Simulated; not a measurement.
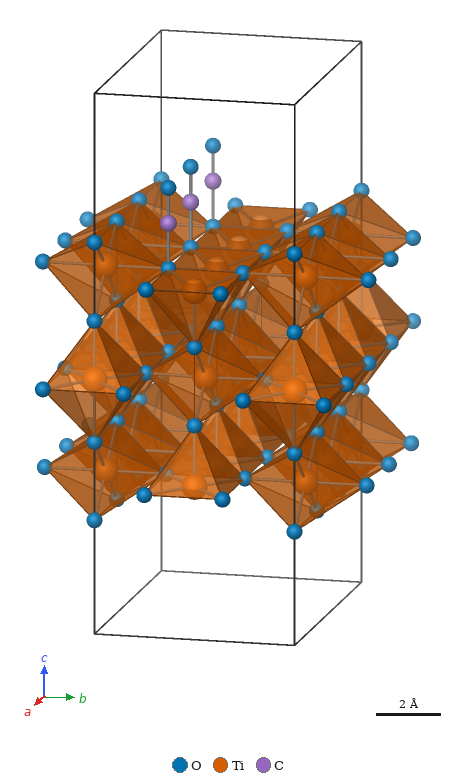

Fig. 1: The starting structure (polyhedral view of the 3 × 1 repeat of the cell, with the vacuum cut short, seen slightly off an axis; polyhedra are completed across the faces of the cell). An atom can appear more than once, as a periodic image.

# Geometry relaxation, with input and output: Ti₆CO₁₃ (part 1 of 3)

- system: Ti₆CO₁₃ (slab, 20 atoms in the cell)
- method: DFT PBE+D3(BJ), scalar-relativistic, plane waves, PAW, no spin polarisation

The structure derives from an entry of the Crystallography Open Database. The input holds or restrains some coordinates. Forces given for the steps count only the free coordinates.

Input file:
```yaml
crystal:
  lattice:
    - [2.9542647289, 0.0, 0.0]
    - [0.0, 6.5169289218, 0.0]
    - [0.0, 0.0, 29.2166474767]
  atoms:
    - { symbol: O, position: [0.0, 0.0, 0.2909300257] }
    - { symbol: Ti, position: [0.0, 0.5, 0.334564713] }
    - { symbol: Ti, position: [0.5, 0.0, 0.334564713] }
    - { symbol: O, position: [0.5, 0.3043772929, 0.334564713] }
    - { symbol: O, position: [0.5, 0.6956227071, 0.334564713] }
    - { symbol: O, position: [0.0, 0.0, 0.3781994003] }
    - { symbol: O, position: [0.0, 0.5, 0.4024576903] }
    - { symbol: Ti, position: [0.0, 0.0, 0.4477062316] }
    - { symbol: Ti, position: [0.5, 0.5, 0.444421162] }
    - { symbol: O, position: [0.5, 0.7978692211, 0.4458256081] }
    - { symbol: O, position: [0.5, 0.2021307789, 0.4458256081] }
    - { symbol: O, position: [0.0, 0.5, 0.489906596] }
    - { symbol: O, position: [0.0, 0.0, 0.5126323884] }
    - { symbol: Ti, position: [0.0, 0.5, 0.5523581576] }
    - { symbol: Ti, position: [0.5, 0.0, 0.5631339484] }
    - { symbol: O, position: [0.5, 0.3134592334, 0.5632168095] }
    - { symbol: O, position: [0.5, 0.6865407666, 0.5632168095] }
    - { symbol: O, position: [0.0, 0.0, 0.600163453] }
    - { symbol: C, position: [0.5, 0.3134592334, 0.6138542777] }
    - { symbol: O, position: [0.5, 0.3134592334, 0.6532153988] }
basis:
  ecutwfc: 420
kpoints:
  mp_grid: { grid: [9, 4, 1] }
hamiltonian:
  xc: pbe
  dispersion: d3bj
scf:
  occupations: { method: gaussian, width: 0.05 }
output:
  forces: true
  eigenvalues: true
  write_density: true
  write_potential: true
  elf: true
  volumetric_format: npy
relax:
  adjacent_minimum: "off"
  f_tol: 0.03
  max_steps: 70
  constraints: [{ sites: [0, 1, 2, 3, 4, 5, 6] }]
efield:
  axis: 3
  dipole_correction: true
```

Hardware: 4 threads of Arm Neoverse V1, 24 GiB of memory available, shared host.

Launched with:
```bash
dft run input.yaml --threads 4 --pin off --max-ram 10240MiB --backend cpu --events-out ev --progress --plain --runs-dir out
```

Log:
```
Engine: dft, aarch64-unknown-linux-gnu
Pseudopotentials: kind: paw
Pseudopotential: O, paw, valence charge 6, recommended cutoff 420 eV (normal), O.paw
Pseudopotential: Ti, paw, valence charge 12, recommended cutoff 420 eV (normal), Ti.paw
Pseudopotential: C, paw, valence charge 4, recommended cutoff 420 eV (normal), C.paw
Functional definition: PBE
  parameter kappa = 0.804
  parameter beta = 0.06672455060314922
  exchange = pbe_x(kappa = kappa, mu = beta*pi^2/3)
  correlation = pbe_c(beta = beta)
Crystal: 20 atoms, lattice volume = 562.500 Å³
Basis set: ecut = 420 eV, 10873 PW (Γ), exchange–correlation on 40×90×400 points (8 copies of the dense FFT grid, shifted against one another)
Bands: 97, of which v1, the nominal top of the filled ones, is band 77 counted from 1 (76 counted from 0)
Symmetry: 2 space group operations
Space group: Pm (ITA 6), of the structure as read, at distance tolerance 8.3e-5 Å
k-points: 15 of 36 (time reversal used)
Non-local potential: O, projectors of the file, l = 0: 2, l = 1: 2, l = 2: 1
Non-local potential: Ti, projectors of the file, l = 0: 3, l = 1: 2, l = 2: 3, l = 3: 1
Non-local potential: C, projectors of the file, l = 0: 2, l = 1: 2, l = 2: 1
PAW form: soft (Blöchl's): semilocal exchange-correlation on the pseudo side does not see the compensation charge
PAW one-centre angular grid: O, 110 points (default); XC on 64 Gauss nodes
PAW one-centre angular grid: Ti, 590 points (default); XC on 64 Gauss nodes
PAW one-centre angular grid: C, 110 points (default); XC on 64 Gauss nodes
Initial density: superposition of atomic densities (neutral atoms: chi_scale 0, normalization atom), corrected by the library's trained network
Initial wavefunctions: pseudopotential atomic-orbital guess
Functional: x = pbe(κ = 0.804, μ = 0.2195149727645171), c = pbe(β = 0.06672455060314922)
SCF iter   1: F=—  HF=-22645.144149 eV  |F-HF|=—  |Δ(HF+E_count)|=         —  Δρ=9.95e-3  dr2=1.84e0  ethr=1.77e-3  p=0.137 e·Å  D=4.40e-2 V/Å  ΔV_dip=-1.29 eV  dr2_dipole=1.82e-1  V_vac-E_F(+/−)=4.78/6.07 eV  ⟨swp⟩=6.7  Hψ=6299  notcnv=0  defer=13
efield: sawtooth ramp at fractional position 0.9221 (placed from the atoms, in the widest stretch of the axis that holds none; the zero of the levels goes with the place), width 0.1000; the density the first Hamiltonian is built on has a dipole p = 0.137 e·Å; the dipole correction subtracts the counter field D = 4.40e-2 V/Å, which shifts the + side's vacuum level by -1.29 eV against the − side's; the planar-averaged density in the ramp window peaks in size at 5.1e-6 e/Å³
preconditioner: auto → LDOS  [metal: Δε(μ)=0.007 eV  Ē_g=9.895 eV  σ=0.050 eV  W_gap=0.08  n_scr=86 (ndim 8)  ℏωp=16.1 eV  f_vac=0.608  D(μ)=7.43/eV (n_scr^D=36)  β→1.0]
SCF iter   2: F=—  HF=-22645.776160 eV  |F-HF|=—  |Δ(HF+E_count)|=   6.32e-1  Δρ=4.89e-2  dr2=7.65e1  ethr=1.20e-3  p=0.238 e·Å  D=7.66e-2 V/Å  ΔV_dip=-2.24 eV  dr2_dipole=2.72e1  V_vac-E_F(+/−)=4.85/7.09 eV  ⟨swp⟩=2.5  Hψ=2585  notcnv=0  defer=203  recentre
SCF iter   3: F=—  HF=-22645.071588 eV  |F-HF|=—  |Δ(HF+E_count)|=   7.05e-1  Δρ=7.90e-3  dr2=1.29e0  ethr=1.20e-3  p=0.124 e·Å  D=3.98e-2 V/Å  ΔV_dip=-1.16 eV  dr2_dipole=1.34e-1  V_vac-E_F(+/−)=4.89/6.05 eV  ⟨swp⟩=2.0  Hψ=2402  notcnv=0  defer=31
SCF iter   4: F=—  HF=-22645.003685 eV  |F-HF|=—  |Δ(HF+E_count)|=   6.79e-2  Δρ=6.05e-3  dr2=5.61e-1  ethr=8.36e-4  p=0.130 e·Å  D=4.19e-2 V/Å  ΔV_dip=-1.22 eV  dr2_dipole=1.16e-1  V_vac-E_F(+/−)=5.03/6.25 eV  ⟨swp⟩=1.9  Hψ=1752  notcnv=0  defer=174
SCF iter   5: F=—  HF=-22644.961388 eV  |F-HF|=—  |Δ(HF+E_count)|=   4.23e-2  Δρ=3.87e-3  dr2=1.83e-1  ethr=3.64e-4  p=0.111 e·Å  D=3.56e-2 V/Å  ΔV_dip=-1.04 eV  dr2_dipole=2.15e-2  V_vac-E_F(+/−)=5.26/6.30 eV  ⟨swp⟩=2.1  Hψ=1914  notcnv=0  defer=189
SCF iter   6: F=—  HF=-22644.957108 eV  |F-HF|=—  |Δ(HF+E_count)|=   4.28e-3  Δρ=3.29e-3  dr2=1.38e-1  ethr=1.19e-4  p=0.114 e·Å  D=3.68e-2 V/Å  ΔV_dip=-1.07 eV  dr2_dipole=3.39e-2  V_vac-E_F(+/−)=5.25/6.32 eV  ⟨swp⟩=2.1  Hψ=1810  notcnv=0  defer=187
SCF iter   7: F=—  HF=-22644.953073 eV  |F-HF|=—  |Δ(HF+E_count)|=   4.03e-3  Δρ=1.92e-3  dr2=8.05e-2  ethr=8.95e-5  p=0.111 e·Å  D=3.56e-2 V/Å  ΔV_dip=-1.04 eV  dr2_dipole=2.42e-2  V_vac-E_F(+/−)=5.26/6.30 eV  ⟨swp⟩=2.0  Hψ=1374  notcnv=0  defer=187
SCF iter   8: F=—  HF=-22644.950808 eV  |F-HF|=—  |Δ(HF+E_count)|=   2.26e-3  Δρ=1.98e-3  dr2=7.02e-2  ethr=5.23e-5  p=0.102 e·Å  D=3.28e-2 V/Å  ΔV_dip=-0.96 eV  dr2_dipole=9.76e-3  V_vac-E_F(+/−)=5.31/6.27 eV  ⟨swp⟩=1.9  Hψ=1603  notcnv=0  defer=187
SCF iter   9: F=—  HF=-22644.948406 eV  |F-HF|=—  |Δ(HF+E_count)|=   2.40e-3  Δρ=1.46e-3  dr2=4.06e-2  ethr=4.56e-5  p=0.095 e·Å  D=3.07e-2 V/Å  ΔV_dip=-0.90 eV  dr2_dipole=5.55e-3  V_vac-E_F(+/−)=5.31/6.21 eV  ⟨swp⟩=1.9  Hψ=1378  notcnv=0  defer=187
SCF iter  10: F=—  HF=-22644.945872 eV  |F-HF|=—  |Δ(HF+E_count)|=   2.53e-3  Δρ=8.20e-4  dr2=7.89e-3  ethr=2.64e-5  p=0.080 e·Å  D=2.57e-2 V/Å  ΔV_dip=-0.75 eV  dr2_dipole=3.58e-6  V_vac-E_F(+/−)=5.32/6.07 eV  ⟨swp⟩=2.0  Hψ=1731  notcnv=0  defer=187
SCF iter  11: F=—  HF=-22644.944835 eV  |F-HF|=—  |Δ(HF+E_count)|=   1.04e-3  Δρ=5.32e-4  dr2=3.78e-3  ethr=5.13e-6  p=0.078 e·Å  D=2.52e-2 V/Å  ΔV_dip=-0.74 eV  dr2_dipole=2.09e-4  V_vac-E_F(+/−)=5.32/6.06 eV  ⟨swp⟩=1.7  Hψ=2022  notcnv=0  defer=182
SCF iter  12: F=—  HF=-22644.944828 eV  |F-HF|=—  |Δ(HF+E_count)|=   6.67e-6  Δρ=3.74e-4  dr2=1.54e-3  ethr=2.46e-6  p=0.080 e·Å  D=2.57e-2 V/Å  ΔV_dip=-0.75 eV  dr2_dipole=1.43e-5  V_vac-E_F(+/−)=5.31/6.06 eV  ⟨swp⟩=1.9  Hψ=1387  notcnv=0  defer=182
SCF iter  13: F=—  HF=-22644.944861 eV  |F-HF|=—  |Δ(HF+E_count)|=   3.25e-5  Δρ=2.06e-4  dr2=4.15e-4  ethr=1.00e-6  p=0.080 e·Å  D=2.56e-2 V/Å  ΔV_dip=-0.75 eV  dr2_dipole=1.11e-5  V_vac-E_F(+/−)=5.31/6.06 eV  ⟨swp⟩=2.0  Hψ=1481  notcnv=0  defer=182
SCF iter  14: F=—  HF=-22644.944880 eV  |F-HF|=—  |Δ(HF+E_count)|=   1.90e-5  Δρ=1.37e-4  dr2=1.67e-4  ethr=2.70e-7  p=0.080 e·Å  D=2.57e-2 V/Å  ΔV_dip=-0.75 eV  dr2_dipole=1.12e-6  V_vac-E_F(+/−)=5.31/6.06 eV  ⟨swp⟩=2.0  Hψ=1772  notcnv=0  defer=182
SCF iter  15: F=—  HF=-22644.944898 eV  |F-HF|=—  |Δ(HF+E_count)|=   1.82e-5  Δρ=1.12e-4  dr2=1.16e-4  ethr=1.08e-7  p=0.080 e·Å  D=2.56e-2 V/Å  ΔV_dip=-0.75 eV  dr2_dipole=1.25e-6  V_vac-E_F(+/−)=5.31/6.06 eV  ⟨swp⟩=2.0  Hψ=1743  notcnv=0  defer=182
SCF iter  16: F=—  HF=-22644.944907 eV  |F-HF|=—  |Δ(HF+E_count)|=   9.02e-6  Δρ=7.14e-5  dr2=5.52e-5  ethr=7.56e-8  p=0.080 e·Å  D=2.57e-2 V/Å  ΔV_dip=-0.75 eV  dr2_dipole=1.48e-7  V_vac-E_F(+/−)=5.31/6.06 eV  ⟨swp⟩=2.0  Hψ=1667  notcnv=0  defer=182
SCF iter  17: F=—  HF=-22644.944914 eV  |F-HF|=—  |Δ(HF+E_count)|=   6.71e-6  Δρ=4.88e-5  dr2=2.45e-5  ethr=3.58e-8  p=0.080 e·Å  D=2.57e-2 V/Å  ΔV_dip=-0.75 eV  dr2_dipole=5.44e-9  V_vac-E_F(+/−)=5.31/6.06 eV  ⟨swp⟩=2.0  Hψ=1348  notcnv=0  defer=182
SCF iter  18: F=-22644.944916 eV  HF=-22644.944918 eV  |F-HF|=1.32e-6  |Δ(HF+E_count)|=   3.87e-6  Δρ=3.48e-5  dr2=1.07e-5  ethr=1.46e-8  p=0.080 e·Å  D=2.57e-2 V/Å  ΔV_dip=-0.75 eV  dr2_dipole=8.32e-8  V_vac-E_F(+/−)=5.31/6.06 eV  ⟨swp⟩=21.1  Hψ=14880  notcnv=0
SCF 1 converged in 18 iterations: F = -22644.944916 eV  dr2 = 1.07e-5
  greatest PAW one-centre occupation: 0.999 electrons in one spin orbital (limit 2), on the Ti atom at site 7 (counted from 0), in its partial waves of l = 0
relax step   1: F+E_penalty+E_count = -22644.94491643 eV  Δ(F+E_penalty+E_count) = +0.000e0 eV  max|allowed force component| = 4.097e0 eV/Å  Δτ_max = 0.0000 Å  (18 SCF iters, dr2 threshold 2.25e-5 eV, accepted)
Initial density: handed on by an earlier stage of this run
Initial wavefunctions: those handed on with the density
iter 1 solved again at ethr=9.56e-4 eV; its pass at ethr=3.10e-3 eV (dr2=1.47e0 eV) is discarded
SCF iter   1: F=—  HF=-22646.036287 eV  |F-HF|=—  |Δ(HF+E_count)|=         —  Δρ=1.31e-2  dr2=1.48e0  ethr=9.56e-4  p=0.080 e·Å  D=2.57e-2 V/Å  ΔV_dip=-0.75 eV  dr2_dipole=1.94e-1  V_vac-E_F(+/−)=5.28/6.03 eV  ⟨swp⟩=1.8  Hψ=5382  notcnv=0  defer=114
efield: sawtooth ramp at fractional position 0.9221 (handed on by an earlier solve), width 0.1000; the density the first Hamiltonian is built on has a dipole p = 0.080 e·Å; the dipole correction subtracts the counter field D = 2.57e-2 V/Å, which shifts the + side's vacuum level by -0.75 eV against the − side's; the planar-averaged density in the ramp window peaks in size at 1.1e-6 e/Å³
preconditioner: auto → Resta (q_TF=auto, 2.198 Å⁻¹)  ε∞=3.7  [insulator: Δε(μ)=0.201 eV  Ē_g=9.901 eV  σ=0.050 eV  W_gap=1.00  n_scr=86 (ndim 8)  ℏωp=16.1 eV  f_vac=0.607  D(μ)=0.06/eV (n_scr^D=0)  ε∞_Penn≈3.7  vacuum switching on, ρ_ref=7.1e-3 e/Å³]
SCF iter   2: F=—  HF=-22646.898883 eV  |F-HF|=—  |Δ(HF+E_count)|=   8.63e-1  Δρ=3.24e-2  dr2=4.71e1  ethr=9.56e-4  p=-0.097 e·Å  D=-3.13e-2 V/Å  ΔV_dip=0.91 eV  dr2_dipole=1.74e1  V_vac-E_F(+/−)=6.42/5.51 eV  ⟨swp⟩=3.9  Hψ=3973  notcnv=0  defer=175  recentre
preconditioner: auto → LDOS  [metal: Δε(μ)=0.001 eV  Ē_g=9.752 eV  σ=0.050 eV  W_gap=0.01  n_scr=86 (ndim 8)  ℏωp=16.1 eV  f_vac=0.607  D(μ)=11.78/eV (n_scr^D=54)  β→1.0]
SCF iter   3: F=—  HF=-22645.934240 eV  |F-HF|=—  |Δ(HF+E_count)|=   9.65e-1  Δρ=1.00e-2  dr2=8.21e-1  ethr=9.56e-4  p=0.069 e·Å  D=2.21e-2 V/Å  ΔV_dip=-0.64 eV  dr2_dipole=1.00e-1  V_vac-E_F(+/−)=5.35/6.00 eV  ⟨swp⟩=3.1  Hψ=3335  notcnv=0  defer=133
SCF iter   4: F=—  HF=-22645.865984 eV  |F-HF|=—  |Δ(HF+E_count)|=   6.83e-2  Δρ=6.72e-3  dr2=2.50e-1  ethr=5.33e-4  p=0.051 e·Å  D=1.63e-2 V/Å  ΔV_dip=-0.48 eV  dr2_dipole=6.59e-3  V_vac-E_F(+/−)=5.45/5.92 eV  ⟨swp⟩=1.1  Hψ=1681  notcnv=0  defer=150
SCF iter   5: F=—  HF=-22645.834263 eV  |F-HF|=—  |Δ(HF+E_count)|=   3.17e-2  Δρ=4.09e-3  dr2=4.85e-1  ethr=1.62e-4  p=0.032 e·Å  D=1.01e-2 V/Å  ΔV_dip=-0.30 eV  dr2_dipole=1.53e-1  V_vac-E_F(+/−)=5.57/5.87 eV  ⟨swp⟩=2.4  Hψ=2182  notcnv=0  defer=168  recentre
SCF iter   6: F=—  HF=-22645.825863 eV  |F-HF|=—  |Δ(HF+E_count)|=   8.40e-3  Δρ=2.34e-3  dr2=5.42e-2  ethr=1.62e-4  p=0.039 e·Å  D=1.26e-2 V/Å  ΔV_dip=-0.37 eV  dr2_dipole=3.11e-3  V_vac-E_F(+/−)=5.49/5.86 eV  ⟨swp⟩=2.1  Hψ=1702  notcnv=0  defer=170
SCF iter   7: F=—  HF=-22645.821609 eV  |F-HF|=—  |Δ(HF+E_count)|=   4.25e-3  Δρ=1.15e-3  dr2=2.05e-2  ethr=3.52e-5  p=0.043 e·Å  D=1.40e-2 V/Å  ΔV_dip=-0.41 eV  dr2_dipole=1.31e-3  V_vac-E_F(+/−)=5.49/5.90 eV  ⟨swp⟩=2.1  Hψ=2194  notcnv=0  defer=168
SCF iter   8: F=—  HF=-22645.821213 eV  |F-HF|=—  |Δ(HF+E_count)|=   3.96e-4  Δρ=7.95e-4  dr2=1.54e-2  ethr=1.33e-5  p=0.041 e·Å  D=1.33e-2 V/Å  ΔV_dip=-0.39 eV  dr2_dipole=3.93e-3  V_vac-E_F(+/−)=5.50/5.89 eV  ⟨swp⟩=2.1  Hψ=1454  notcnv=0  defer=167
SCF iter   9: F=—  HF=-22645.820768 eV  |F-HF|=—  |Δ(HF+E_count)|=   4.46e-4  Δρ=4.57e-4  dr2=1.32e-3  ethr=1.00e-5  p=0.045 e·Å  D=1.46e-2 V/Å  ΔV_dip=-0.43 eV  dr2_dipole=1.71e-6  V_vac-E_F(+/−)=5.50/5.93 eV  ⟨swp⟩=2.0  Hψ=1511  notcnv=0  defer=169
SCF iter  10: F=—  HF=-22645.820664 eV  |F-HF|=—  |Δ(HF+E_count)|=   1.04e-4  Δρ=2.67e-4  dr2=7.40e-4  ethr=8.58e-7  p=0.046 e·Å  D=1.47e-2 V/Å  ΔV_dip=-0.43 eV  dr2_dipole=9.67e-7  V_vac-E_F(+/−)=5.50/5.93 eV  ⟨swp⟩=2.5  Hψ=2122  notcnv=0  defer=166
SCF iter  11: F=—  HF=-22645.820620 eV  |F-HF|=—  |Δ(HF+E_count)|=   4.42e-5  Δρ=1.39e-4  dr2=1.98e-4  ethr=4.80e-7  p=0.045 e·Å  D=1.46e-2 V/Å  ΔV_dip=-0.43 eV  dr2_dipole=2.37e-7  V_vac-E_F(+/−)=5.51/5.93 eV  ⟨swp⟩=2.0  Hψ=1911  notcnv=0  defer=166
SCF iter  12: F=—  HF=-22645.820654 eV  |F-HF|=—  |Δ(HF+E_count)|=   3.38e-5  Δρ=1.17e-4  dr2=1.04e-4  ethr=1.28e-7  p=0.045 e·Å  D=1.46e-2 V/Å  ΔV_dip=-0.43 eV  dr2_dipole=7.79e-6  V_vac-E_F(+/−)=5.51/5.94 eV  ⟨swp⟩=2.2  Hψ=1889  notcnv=0  defer=166
SCF iter  13: F=-22645.820643 eV  HF=-22645.820652 eV  |F-HF|=9.21e-6  |Δ(HF+E_count)|=   1.61e-6  Δρ=5.89e-5  dr2=2.86e-5  ethr=6.49e-8  p=0.045 e·Å  D=1.46e-2 V/Å  ΔV_dip=-0.43 eV  dr2_dipole=2.78e-6  V_vac-E_F(+/−)=5.51/5.94 eV  ⟨swp⟩=20.8  Hψ=14775  notcnv=0
SCF 2 converged in 13 iterations: F = -22645.820643 eV  dr2 = 2.86e-5
[... from here on the iterations of each SCF are left out, up to the last one ...]
relax step   2: F+E_penalty+E_count = -22645.82064269 eV  Δ(F+E_penalty+E_count) = -8.757e-1 eV  max|allowed force component| = 2.637e0 eV/Å  Δτ_max = 0.1921 Å  (13 SCF iters, dr2 threshold 1.00e-4 eV, accepted)
[... from here on the SCF iterations and repeated set-up lines of each step are left out, up to the last step ...]
SCF 3 converged in 13 iterations: F = -22646.460087 eV  dr2 = 3.92e-5
relax step   3: F+E_penalty+E_count = -22646.46008712 eV  Δ(F+E_penalty+E_count) = -6.394e-1 eV  max|allowed force component| = 1.929e0 eV/Å  Δτ_max = 0.1989 Å  (13 SCF iters, dr2 threshold 1.00e-4 eV, accepted)
SCF 4 converged in 10 iterations: F = -22646.797355 eV  dr2 = 5.19e-5
relax step   4: F+E_penalty+E_count = -22646.79735547 eV  Δ(F+E_penalty+E_count) = -3.373e-1 eV  max|allowed force component| = 3.305e0 eV/Å  Δτ_max = 0.1669 Å  (10 SCF iters, dr2 threshold 1.00e-4 eV, accepted)
SCF 5 converged in 10 iterations: F = -22647.216545 eV  dr2 = 4.70e-5
relax step   5: F+E_penalty+E_count = -22647.21654469 eV  Δ(F+E_penalty+E_count) = -4.192e-1 eV  max|allowed force component| = 1.522e0 eV/Å  Δτ_max = 0.2000 Å  (10 SCF iters, dr2 threshold 1.00e-4 eV, accepted)
SCF 6 converged in 13 iterations: F = -22647.536978 eV  dr2 = 1.33e-5
relax step   6: F+E_penalty+E_count = -22647.53697833 eV  Δ(F+E_penalty+E_count) = -3.204e-1 eV  max|allowed force component| = 1.020e0 eV/Å  Δτ_max = 0.1996 Å  (13 SCF iters, dr2 threshold 1.00e-4 eV, accepted)
SCF 7 converged in 9 iterations: F = -22647.713547 eV  dr2 = 3.60e-5
relax step   7: F+E_penalty+E_count = -22647.71354651 eV  Δ(F+E_penalty+E_count) = -1.766e-1 eV  max|allowed force component| = 9.956e-1 eV/Å  Δτ_max = 0.1946 Å  (9 SCF iters, dr2 threshold 1.00e-4 eV, accepted)
SCF 8 converged in 8 iterations: F = -22647.841179 eV  dr2 = 5.91e-6
relax step   8: F+E_penalty+E_count = -22647.84117899 eV  Δ(F+E_penalty+E_count) = -1.276e-1 eV  max|allowed force component| = 1.013e0 eV/Å  Δτ_max = 0.2000 Å  (8 SCF iters, dr2 threshold 1.00e-4 eV, accepted)
SCF 9 converged in 7 iterations: F = -22647.884583 eV  dr2 = 6.68e-6
relax step   9: F+E_penalty+E_count = -22647.88458315 eV  Δ(F+E_penalty+E_count) = -4.340e-2 eV  max|allowed force component| = 2.286e0 eV/Å  Δτ_max = 0.0841 Å  (7 SCF iters, dr2 threshold 1.00e-4 eV, accepted)
SCF 10 converged in 8 iterations: F = -22648.044742 eV  dr2 = 1.79e-5
relax step  10: F+E_penalty+E_count = -22648.04474167 eV  Δ(F+E_penalty+E_count) = -1.602e-1 eV  max|allowed force component| = 2.170e0 eV/Å  Δτ_max = 0.1944 Å  (8 SCF iters, dr2 threshold 1.00e-4 eV, accepted)
SCF 11 converged in 7 iterations: F = -22648.287933 eV  dr2 = 5.64e-5
```
